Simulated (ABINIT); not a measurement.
# GaAs (F-43m): G0W0 with and without spin-orbit coupling

Is the spin-orbit change of the gap of GaAs (F-43m) the same in DFT and in GW?

Program: ABINIT 10.8.3. Level of theory: PBE and many-body steps on it, plane waves. Results are calculated unless marked as measured.

**Experimental background.**

- Gap 1.51 eV: band-edge emission energy from PL (direct gap at Gamma); photoluminescence, 633 nm excitation; 77 K; bulk crystal (MBE GaAs matrix around a thin InAs wetting layer on semi-insulating GaAs (100)) (“Photoluminescence of InAs/GaAs quantum dots under direct two-photon excitation”, 2020, pmc:7331710).

- Gap 1.418 ± 0.005 eV: direct gap E0 at Gamma from PR; modulated photoreflectance, low-field lineshape fit; 300 K; bulk crystal (semi-insulating GaAs(001) reference substrate) (“Evidence of valence band perturbations in GaAsN/GaAs(001): A combined variable-angle spectroscopic ellipsometry and modulated photoreflectance investigation”, 2008, arxiv:0805.2212).

- Gap 1.412 ± 0.01 eV: direct gap E0 at Gamma from ellipsometry; variable-angle spectroscopic ellipsometry, parametric critical-point fit; 300 K; bulk crystal (semi-insulating GaAs(001) reference substrate with native oxide) (“Evidence of valence band perturbations in GaAsN/GaAs(001): A combined variable-angle spectroscopic ellipsometry and modulated photoreflectance investigation”, 2008, arxiv:0805.2212).

- Gap 1.42 eV: fundamental direct gap E0 at Gamma, seen as sharp points in Psi and Delta; spectroscopic ellipsometry; 300 K; bulk crystal (semi-insulating GaAs (100) substrate) (“Ellipsometric study of the Electronic Structure of GaMnAs and LT-GaAs”, 2004, arxiv:cond-mat/0404304).

## Step 1: The starting structure

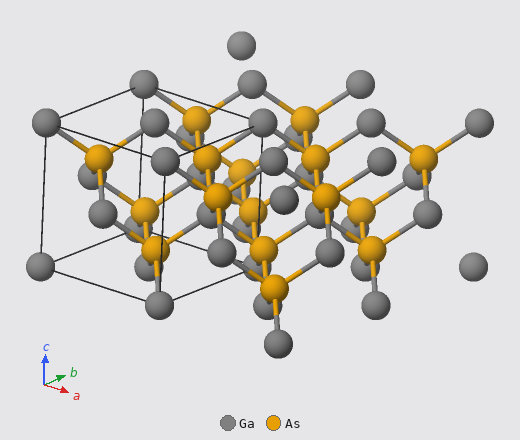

The starting structure, seen from a free direction (gallium grey, arsenic orange). 2×2×1 cells are drawn. This picture shows the conventional cell, with its axes. Bonds to atoms that aren't drawn are left out. Some periodic images of atoms are drawn too.

The cell and positions come from the Crystallography Open Database and are kept as given unless a step says otherwise.

## Step 2: Empty states on the mesh, 4×4×4 mesh, 92 bands

This step: ABINIT 10.8.3; DFT, PBE, plane waves, norm-conserving pseudopotentials.

The sums over transitions need many empty states on a uniform mesh; this step solves for them.

run.abi reads:

```
acell 3*1.0 Angstrom
rprim 
  0.000000000000 2.826850000000 2.826850000000
  2.826850000000 0.000000000000 2.826850000000
  2.826850000000 2.826850000000 0.000000000000
ntypat 2
znucl 31 33
natom 2
typat 1 2
xred 
  0.000000000000 0.000000000000 0.000000000000
  0.250000000000 0.250000000000 0.250000000000
pp_dirpath "pseudos"
pseudos "Ga.upf, As.upf"
ecut 45
ngkpt 4 4 4
nshiftk 1
shiftk 0 0 0
kptopt 1
chksymbreak 0
iscf -2
irdden 1
istwfk *1
nband 92
nbdbuf 8
tolwfr 1e-09
nstep 60
prtvol 0
indata_prefix "in"
outdata_prefix "out"
tmpdata_prefix "tmp"
```

On the command line:

```console
OMP_NUM_THREADS=1 mpirun -n 4 abinit run.abi > log
```

Numbers of over 12 decimals in the logs are rounded to 6 here.

The log of the run:

```text
.Version 10.8.3 of ABINIT. v10.8.2 released Aug 2026.

 Symmetries : space group F-4 3 m (#216); Bravais cF (face-center cubic)
[... echo of the input left out ...]
== DATASET  1 ==================================================================
-   mpi_nproc: 4, omp_nthreads: 1 (-1 if OMP is not activated)

--- !DatasetInfo
iteration_state: {dtset: 1, }
dimensions: {natom: 2, nkpt: 8, mband: 92, nsppol: 1, nspinor: 1, nspden: 1, mpw: 4477, }
cutoff_energies: {ecut:  45.0, pawecutdg:  -1.0, }
[...]
2.02057    2.02057    2.02057    2.10245    2.21538    2.57776    2.57776    2.57776
   2.62694    2.62694    2.67396    2.74550    2.74550    2.74550    2.93912    2.93919
   2.93954    2.96574    2.96753    2.98779
 prteigrs : prtvol=0 or 1, do not print more k-points.

== END DATASET(S) ==============================================================
================================================================================

 -outvars: echo values of variables after computation  --------
            nband          92
             nkpt           8
          spgroup         216
 [... the other variables as echoed above ...]

 Calculation completed.
```

Wall time 22 s (4 MPI ranks of Arm Neoverse V1, shared host); peak memory 0.33 GiB; 89 s of CPU time.

Numbers from this step:

```
gap                                                           : 0.5078 eV
k of the valence top                                          : 0, 0, 0
k of the conduction bottom                                    : 0, 0, 0
least direct gap                                              : 0.5078 eV
k points computed                                             : 8
lowest point of the top converged band, above the valence top : 62.4597 eV
```

On this mesh the gap is 0.508 eV.

The density comes from a self-consistent run that is not shown.

## Step 3: Screening, 4×4×4 mesh, 84 bands, screening to 133.3 eV

The RPA dielectric matrix is built and inverted for each q.

This step: RPA screening on PBE, plane waves, norm-conserving pseudopotentials.

run.abi: that of step 2 with these lines changed.

```diff
@@ -20,10 +20,11 @@
 chksymbreak 0
-iscf -2
-irdden 1
 istwfk *1
-nband 92
-nbdbuf 8
-tolwfr 1e-09
-nstep 60
-prtvol 0
+occopt 1
+irdwfk 1
+optdriver 3
+nband 84
+ecuteps 4.9
+inclvkb 0
+awtr 1
+symchi 1
 indata_prefix "in"
```

The log of the run:

```text
.Version 10.8.3 of ABINIT. v10.8.2 released Aug 2026.

 Symmetries : space group F-4 3 m (#216); Bravais cF (face-center cubic)
[... echo of the input left out ...]
== DATASET  1 ==================================================================
-   mpi_nproc: 4, omp_nthreads: 1 (-1 if OMP is not activated)

--- !DatasetInfo
iteration_state: {dtset: 1, }
dimensions: {natom: 2, nkpt: 8, mband: 84, nsppol: 1, nspinor: 1, nspden: 1, mpw: 4477, }
cutoff_energies: {ecut:  45.0, pawecutdg:  -1.0, }
electrons: {nelect:   4.40000000E+01, charge:   0.00000000E+00, occopt:   1.00000000E+00, tsmear:   1.00000000E-02, }

 SCREENING: Calculation of the susceptibility and dielectric matrices

 Based on a program developped by R.W. Godby, V. Olevano, G. Onida, and L. Reining.
 Incorporated in ABINIT by V. Olevano, G.-M. Rignanese, and M. Torrent.
.Using double precision arithmetic ; gwpc =  8

[... cell and pseudopotentials left out ...]
--------------------------------------------------------------------------------

 ==== K-mesh for the wavefunctions ====
 Number of points in the irreducible wedge :     8
[... list of points left out ...]
 Together with 24 symmetry operations and time-reversal symmetry
 yields    64 points in the full Brillouin Zone.

 ==== Q-mesh for the screening function ====
 Number of points in the irreducible wedge :     8
[... list of points left out ...]
 Together with 24 symmetry operations and time-reversal symmetry
 yields    64 points in the full Brillouin Zone.

 setmesh: FFT mesh size selected  =    32x   32x   32
          total number of points  =        32768

 vcoul_init : cutoff-mode = AUXILIARY_FUNCTION
 q-points for optical limit:   1
     1)      0.000010    0.000020    0.000030

- screening: taking advantage of time-reversal symmetry
- Maximum band index for partially occupied states nbvw = 22
- Remaining bands to be divided among processors   nbcw = 62
- Number of bands treated by each node ~15

 Number of electrons calculated from density =   44.0000; Expected =   44.0000
 average of density, n =  0.144317
 r_s =    1.1827
 omega_plasma =   36.6450 [eV]

 calculating chi0 at frequencies [eV] :
  1    0.000000E+00    0.000000E+00
  2    0.000000E+00    3.664498E+01

--------------------------------------------------------------------------------
  q-point number  1        q = ( 0.000000, 0.000000, 0.000000) [r.l.u.]
--------------------------------------------------------------------------------
[... chi0 elements left out ...]
 For q-point:  0.000010 0.000020 0.000030
  dielectric constant = 172.8624
  dielectric constant without local fields = 184.0080

  Average fulfillment of the sum rule on Im[epsilon] for q-point    1 :     27.78  [%]
[... wings left out ...]
  q-point number  2        q = ( 0.250000, 0.000000, 0.000000) [r.l.u.]
--------------------------------------------------------------------------------
[... chi0 elements left out ...]
  Average fulfillment of the sum rule on Im[epsilon] for q-point    2 :     33.23  [%]

 [... 6 further q-points ...]
```

It took 33 s on 4 MPI ranks; peak memory 0.98 GiB; 2.2 min of CPU time.

Numbers from this step:

```yaml
eps_infinity_with_local_fields_on_this_mesh_along_the_program_s_q_direction: 172.9
the_same_without_local_fields: 184.0
plasma_frequency: 36.65 eV
plane_waves_in_the_screening_matrix: 169
```

Local fields lower ε∞ by 6 %. The value itself is an artefact of the mesh, where one narrow direct gap carries too much weight.

## Step 4: Scalar-relativistic

The self-energy is evaluated for the states that the input lists, and the levels follow from it, in one-shot runs by the linearised quasiparticle equation.

This step: G0W0 on PBE, plane waves, norm-conserving pseudopotentials.

run.abi: that of step 3 with these lines changed.

```diff
@@ -23,8 +23,19 @@
 irdwfk 1
-optdriver 3
+optdriver 4
 nband 84
+gwcalctyp 0
+ecutsigx 45
+symsigma 1
+nkptgw 3
+kptgw 
+  0.0000000000 0.0000000000 0.0000000000
+  0.5000000000 0.0000000000 0.0000000000
+  0.5000000000 0.5000000000 0.0000000000
+bdgw 
+  20 26
+  21 25
+  21 24
 ecuteps 4.9
-inclvkb 0
-awtr 1
-symchi 1
+irdscr 1
+ppmodel 1
 indata_prefix "in"
```

The log of the run:

```text
.Version 10.8.3 of ABINIT. v10.8.2 released Aug 2026.

 Symmetries : space group F-4 3 m (#216); Bravais cF (face-center cubic)
[... echo of the input left out ...]
== DATASET  1 ==================================================================
-   mpi_nproc: 4, omp_nthreads: 1 (-1 if OMP is not activated)

--- !DatasetInfo
iteration_state: {dtset: 1, }
dimensions: {natom: 2, nkpt: 8, mband: 84, nsppol: 1, nspinor: 1, nspden: 1, mpw: 4477, }
cutoff_energies: {ecut:  45.0, pawecutdg:  -1.0, }
electrons: {nelect:   4.40000000E+01, charge:   0.00000000E+00, occopt:   1.00000000E+00, tsmear:   1.00000000E-02, }

 SIGMA: Calculation of the GW corrections

 Based on a program developped by R.W. Godby, V. Olevano, G. Onida, and L. Reining.
 Incorporated in ABINIT by V. Olevano, G.-M. Rignanese, and M. Torrent.
.Using double precision arithmetic ; gwpc =  8

[... cell and pseudopotentials left out ...]
--------------------------------------------------------------------------------

 ==== K-mesh for the wavefunctions ====
 Number of points in the irreducible wedge :     8
[... list of points left out ...]
 Together with 24 symmetry operations and time-reversal symmetry
 yields    64 points in the full Brillouin Zone.

 ==== Q-mesh for screening function ====
 Number of points in the irreducible wedge :     8
[... list of points left out ...]
 Together with 24 symmetry operations and time-reversal symmetry
 yields    64 points in the full Brillouin Zone.

 vcoul_init : cutoff-mode = AUXILIARY_FUNCTION
 q-points for optical limit:   1
     1)      0.000010    0.000020    0.000030
 setmesh: FFT mesh size selected  =    45x   45x   45
          total number of points  =        91125

 Number of electrons calculated from density =   44.0000; Expected =   44.0000
 average of density, n =  0.144317
 r_s =    1.1827
 omega_plasma =   36.6450 [eV]

 === KS Band Gaps ===
  >>>> For spin  1
   Minimum direct gap =   0.5078 [eV], located at k-point      :   0.0000  0.0000  0.0000
   Fundamental gap    =   0.5078 [eV], Top of valence bands at :   0.0000  0.0000  0.0000
                                       Bottom of conduction at :   0.0000  0.0000  0.0000
 SIGMA fundamental parameters:
 PLASMON POLE MODEL  1
 number of plane-waves for SigmaX                 4477
 number of plane-waves for SigmaC and W            169
 number of plane-waves for wavefunctions          4477
 number of bands                                    84
 number of independent spin polarizations            1
 number of spinorial components                      1
 number of k-points in IBZ                           8
 number of q-points in IBZ                           8
 number of symmetry operations                      24
 number of k-points in BZ                           64
 number of q-points in BZ                           64
 number of frequencies for dSigma/dE                 9
 frequency step for dSigma/dE [eV]                0.25
 number of omega for Sigma on real axis              0
 max omega for Sigma on real axis  [eV]           0.00
 zcut for avoiding poles [eV]                     0.10

 EPSILON^-1 parameters (SCR file):
 dimension of the eps^-1 matrix on file            169
 dimension of the eps^-1 matrix used               169
 number of plane-waves for wavefunctions          4477
 number of bands                                    84
 number of q-points in IBZ                           8
 number of frequencies                               2
 number of real frequencies                          1
 number of imag frequencies                          1

 matrix elements of self-energy operator (all in [eV])

 Perturbative Calculation

--- !SelfEnergy_ee
iteration_state: {dtset: 1, }
kpoint     : [   0.000,    0.000,    0.000, ]
spin       : 1
KS_gap     :    0.508
QP_gap     :    1.158
Delta_QP_KS:    0.651
data: !SigmaeeData |
     Band     E0 <VxcDFT>   SigX SigC(E0)      Z dSigC/dE  Sig(E)    E-E0       E
       20   5.666 -14.357 -16.013   1.350   0.803  -0.245 -14.603  -0.246   5.421
       21   5.666 -14.357 -16.013   1.350   0.803  -0.245 -14.603  -0.246   5.421
       22   5.666 -14.357 -16.013   1.350   0.803  -0.245 -14.603  -0.246   5.421
       23   6.174 -14.700 -10.607  -3.591   0.807  -0.239 -14.295   0.405   6.579
       24   9.403 -11.528  -7.015  -4.183   0.806  -0.240 -11.261   0.267   9.670
       25   9.403 -11.528  -7.015  -4.183   0.806  -0.240 -11.261   0.267   9.670
[...]
--- !SelfEnergy_ee
iteration_state: {dtset: 1, }
kpoint     : [   0.500,    0.000,    0.000, ]
spin       : 1
KS_gap     :    2.138
QP_gap     :    2.720
Delta_QP_KS:    0.582
data: !SigmaeeData |
     Band     E0 <VxcDFT>   SigX SigC(E0)      Z dSigC/dE  Sig(E)    E-E0       E
[...]
--- !SelfEnergy_ee
iteration_state: {dtset: 1, }
kpoint     : [   0.500,    0.500,    0.000, ]
spin       : 1
KS_gap     :    4.146
QP_gap     :    4.560
Delta_QP_KS:    0.414
data: !SigmaeeData |
     Band     E0 <VxcDFT>   SigX SigC(E0)      Z dSigC/dE  Sig(E)    E-E0       E
[...]
22   2.990 -12.394 -15.048   2.046   0.791  -0.264 -12.876  -0.481   2.509
       23   7.136  -9.878  -6.148  -3.812   0.819  -0.221  -9.944  -0.067   7.069
       24   7.328 -11.160  -7.274  -3.768   0.814  -0.228 -11.064   0.096   7.423

== END DATASET(S) ==============================================================
================================================================================

 -outvars: echo values of variables after computation  --------
           etotal      0.0000000000E+00
            nband          84
             nkpt           8
          spgroup         216
 [... the other variables as echoed above ...]

 Calculation completed.
```

Elapsed: 11 s, on 4 MPI ranks; peak memory 0.83 GiB.

Numbers from this step:

```yaml
g0w0_gap_on_the_points_computed: 1.158 eV
starting_gap_on_the_mesh: 0.5078 eV
k_of_the_valence_top: 0, 0, 0
k_of_the_conduction_bottom: 0, 0, 0
z_at_the_valence_top: 0.803
z_at_the_conduction_bottom: 0.807
least_direct_g0w0_gap_on_the_computed_points: 1.158 eV
```

The gap on the mesh goes from 0.51 eV to 1.16 eV, a correction of +0.65 eV.

## Step 5: Empty states on the mesh, 4×4×4 mesh, 184 bands

This step: DFT, PBE with spin-orbit coupling, plane waves, norm-conserving pseudopotentials.

run.abi reads:

```
acell 3*1.0 Angstrom
rprim 
  0.000000000000 2.826850000000 2.826850000000
  2.826850000000 0.000000000000 2.826850000000
  2.826850000000 2.826850000000 0.000000000000
ntypat 2
znucl 31 33
natom 2
typat 1 2
xred 
  0.000000000000 0.000000000000 0.000000000000
  0.250000000000 0.250000000000 0.250000000000
pp_dirpath "pseudos"
pseudos "Ga.upf, As.upf"
ecut 45
nspinor 2
ngkpt 4 4 4
nshiftk 1
shiftk 0 0 0
kptopt 1
chksymbreak 0
iscf -2
irdden 1
istwfk *1
nband 184
nbdbuf 16
tolwfr 1e-09
nstep 60
prtvol 0
indata_prefix "in"
outdata_prefix "out"
tmpdata_prefix "tmp"
```

The log of the run:

```text
.Version 10.8.3 of ABINIT. v10.8.2 released Aug 2026.

 Symmetries : space group F-4 3 m (#216); Bravais cF (face-center cubic)
[... echo of the input left out ...]
== DATASET  1 ==================================================================
-   mpi_nproc: 4, omp_nthreads: 1 (-1 if OMP is not activated)

--- !DatasetInfo
iteration_state: {dtset: 1, }
dimensions: {natom: 2, nkpt: 8, mband: 184, nsppol: 1, nspinor: 2, nspden: 1, mpw: 4477, }
cutoff_energies: {ecut:  45.0, pawecutdg:  -1.0, }
[...]
2.74546    2.74546    2.74546    2.74546    2.93877    2.93893    2.93907    2.93929
   2.94022    2.94186    2.96565    2.96648    2.97068    2.97704    2.98560    2.98693
 prteigrs : prtvol=0 or 1, do not print more k-points.

== END DATASET(S) ==============================================================
================================================================================

 -outvars: echo values of variables after computation  --------
            nband         184
             nkpt           8
          spgroup         216
 [... the other variables as echoed above ...]

 Calculation completed.
```

It took 2.5 min on 4 MPI ranks; peak memory 0.56 GiB; 10 min of CPU time.

This step gave:

```yaml
gap: 0.4016 eV
k_of_the_valence_top: 0, 0, 0
k_of_the_conduction_bottom: 0, 0, 0
least_direct_gap: 0.4016 eV
k_points_computed: 8
lowest_point_of_the_top_converged_band_above_the_valence_top: 62.3835 eV
```

On this mesh the gap is 0.402 eV.

The density comes from a self-consistent run that is not shown, made with spin-orbit coupling and fully relativistic files.

(Continued in part 2 of 2.)

[Paths, hosts, dates, memory and timing lines, banners, echoed tables and standing remarks are left out of the program output.]

[Logs are printed without paths, hosts, clocks, repeated set-up lines and the standing remarks that a program may print on its own settings, such as how far it seeks lower states.]

[Runs of the session that timed out or met a known fault of the program may be left out.]

[Hosts, paths, dates, database ids (printed as entryN), source tags and the programs' standing remarks are cut or masked in the printed files.]

[G0W0 gaps are taken among the corrected bands and points alone; a level outside them can change the order at an edge.]

[Where the unnamed code stands beside ABINIT at settings called matched, ABINIT's density can come from a denser mesh and the files from another edition; pairs whose starting gaps differed by over 0.03 eV were left out, so agreement reads better than it is.]
